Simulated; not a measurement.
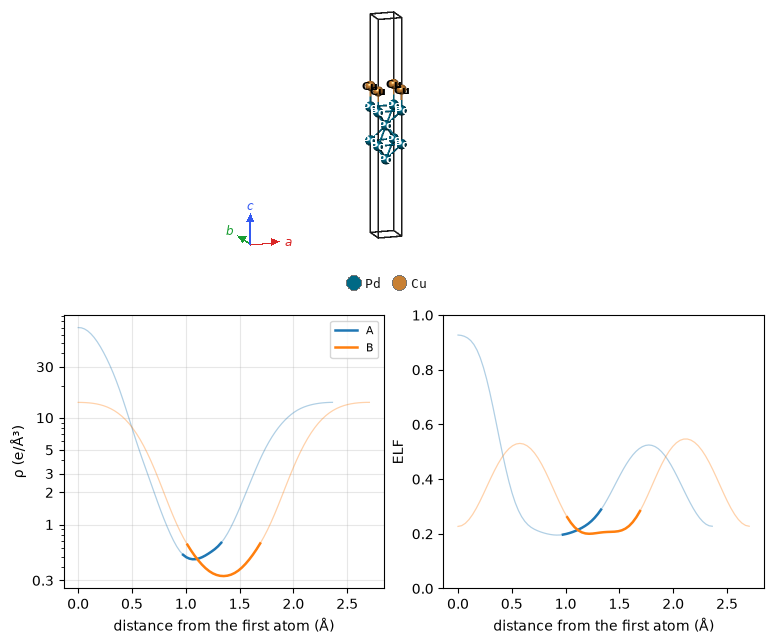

Figure. CuPd₄ (slab). Valence electron density and electron localisation function along straight lines between neighbouring atoms. Thin, pale parts lie inside the atomic spheres. The structure is drawn too.

Computed without spin polarisation.

The calculation used DFT LDA, scalar-relativistic, plane waves, PAW.

The density is the valence pseudo-density of a PAW calculation; it isn't the true density close to the nuclei.

**Which curve belongs to which contact (Cu–Pd and Pd–Pd)? The first atom named is at distance zero.**

Curve A: Cu–Pd (2.36 Å): the density is about 0.51 e/Å³ at the midpoint; the ELF is about 0.25 at the midpoint: no localised pair shows between them. Curve B: Pd–Pd (2.71 Å): the density is about 0.33 e/Å³ at the midpoint; the ELF is about 0.20 at the midpoint: no localised pair shows between them.

Timing: a run of the LDA relaxation behind this (5 atoms in its input) needed 3.2 min of wall time on one thread of Arm Neoverse V1, with a peak memory of 0.45 GiB. The host was shared with other jobs. The program was a development build.
